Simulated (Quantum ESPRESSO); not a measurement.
# Phonons of KF

Carobbiite (KF), cubic, space group Fm3̄m (No. 225), with a = 5.158 Å. The phonons were computed with LDA in Quantum ESPRESSO by density-functional perturbation theory on 4 × 4 × 4 wavevectors (a plane-wave cutoff of 1252 eV and 8 × 8 × 8 k-points), at the computed lattice constants. The density of states is smoothed a little.

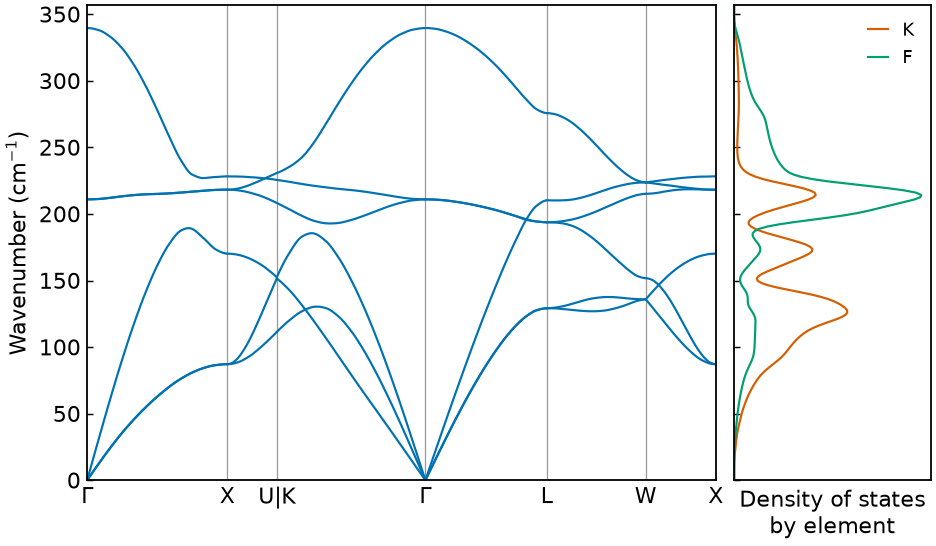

The highest frequency on these lines is 340 cm⁻¹, at Γ. In the lowest 30 % of the frequency range K has 71 % of the density of states, in the highest quarter F has 82 %. Half of the modes lie below 192 cm⁻¹, and the density of states is highest near 214 cm⁻¹. Along Γ–X, for example, the two lowest branches coincide: they are the transverse acoustic pair, which reaches 87.2 cm⁻¹ at X.

| point | frequencies (cm⁻¹) |
| --- | --- |
| Γ | 0.0 (3×), 211 (2×), 340 |
| X | 87.2 (2×), 170, 218 (2×), 228 |
| U, K | 111, 152, 152, 208, 226, 231 |
| L | 129 (2×), 194 (2×), 210, 276 |
| W | 136 (2×), 152, 215, 224 (2×) |

Wall times in the study that this comes from, which may hold more runs than are used here (LDA, KF, 2 atoms, k-mesh 8×8×8, cutoff 92 Ry), on shared hosts:

| program | run | q-mesh | hardware | wall time |
| --- | --- | --- | --- | --- |
| Quantum ESPRESSO's pw.x | SCF | – | 4 MPI ranks of Arm Neoverse V2 | 6.4 s |
| Quantum ESPRESSO's ph.x | phonons by linear response | 4×4×4 | 4 MPI ranks of Arm Neoverse V2 | 36 min |
| Quantum ESPRESSO's matdyn.x | phonon dispersion | 4×4×4 | 1 thread of Arm Neoverse V2 | 0.52 s |

Each time is that of one step. Some steps read the files of earlier runs, which need not all be listed here.

[This study's Quantum ESPRESSO runs used version 7.5.]
